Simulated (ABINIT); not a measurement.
# The band structure of CdCl₂

CdCl₂ in the tetragonal space group P4̄m2; a = 4.077 Å and c = 5.347 Å. The plot shows bands calculated in ABINIT with the LDA functional (a plane-wave cutoff of 1279 eV). Dots are the computed points. Zero is the top of the valence band.

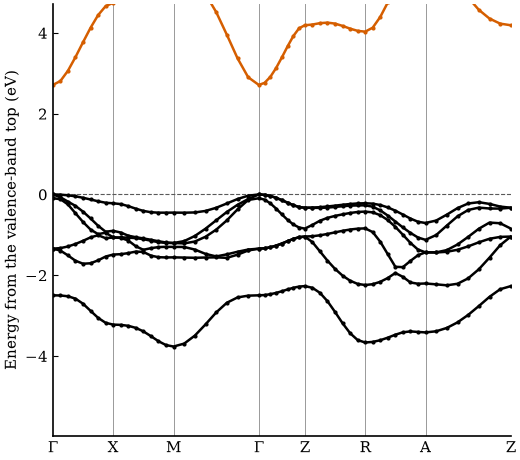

Both band edges lie at Γ on this path. The smallest gap on the path, 2.71 eV, is a vertical one to within 0.01 eV. The uppermost set of filled bands, six in number, spans 3.8 eV on these lines. Gaps from LDA tend to fall short of measured ones, often by a third or more. Spin–orbit coupling isn't included. CdCl₂ normally takes another structure (R3̄m).

| point | highest filled (eV) | lowest empty (eV) | difference (eV) |
| --- | --- | --- | --- |
| Γ | 0.00 | 2.71 | 2.71 |
| X | −0.22 | 4.74 | 4.96 |
| M | −0.45 | 5.42 | 5.87 |
| Z | −0.33 | 4.19 | 4.52 |
| R | −0.22 | 4.03 | 4.25 |
| A | −0.71 | 5.92 | 6.62 |

Some of these levels lie outside the frame of the plot.

Measured cost of this study's runs, whether or not they are used above (ABINIT, LDA, CdCl2, 3 atoms, cutoff 47 Ha), all on 4 MPI ranks of Arm Neoverse V1, shared host:

| run | k-mesh | wall time |
| --- | --- | --- |
| SCF | 6×6×4 | 74 s |
| bands | – | 80 s |

Each time is that of one step. Some steps read the files of earlier runs, which need not all be listed here.
